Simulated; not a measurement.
# Lattice vibrations of AlRu along high-symmetry lines

AlRu in the cubic space group Pm3̄m; a = 2.975 Å. Frequencies computed with PBEsol by linear response on a 4 × 4 × 4 mesh of wavevectors (a plane-wave cutoff of 420 eV and 12 × 12 × 12 k-points), at the computed lattice constants. Acoustic and optical branches have colours of their own.

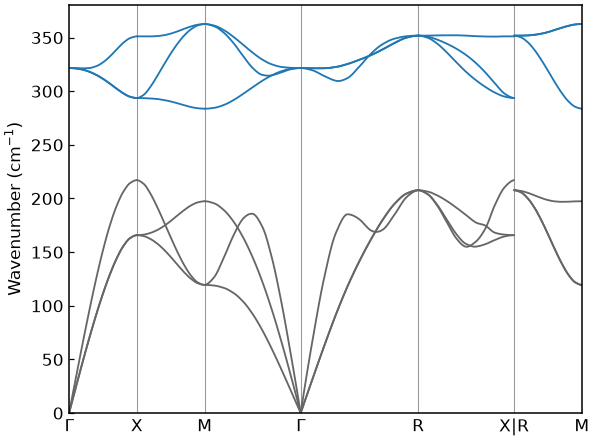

With two atoms in the primitive cell there are six branches, three of them acoustic. A gap from 217 to 284 cm⁻¹ parts the acoustic from the optical branches on these lines. Along Γ–X, for example, the two lowest branches coincide: they are the transverse acoustic pair, which reaches 166 cm⁻¹ at X.

| point | frequencies (cm⁻¹) |
| --- | --- |
| Γ | 0.0 (3×), 322 (3×) |
| X | 166 (2×), 217, 294 (2×), 351 |
| M | 119 (2×), 197, 284, 363 (2×) |
| R | 208 (3×), 352 (3×) |

Run time: 4.3 min on 4 threads of Arm Neoverse N1, shared host (DFPT phonons, PBEsol, AlRu, 2 atoms, k-mesh 12×12×12, cutoff 420 eV, q-mesh 4×4×4).
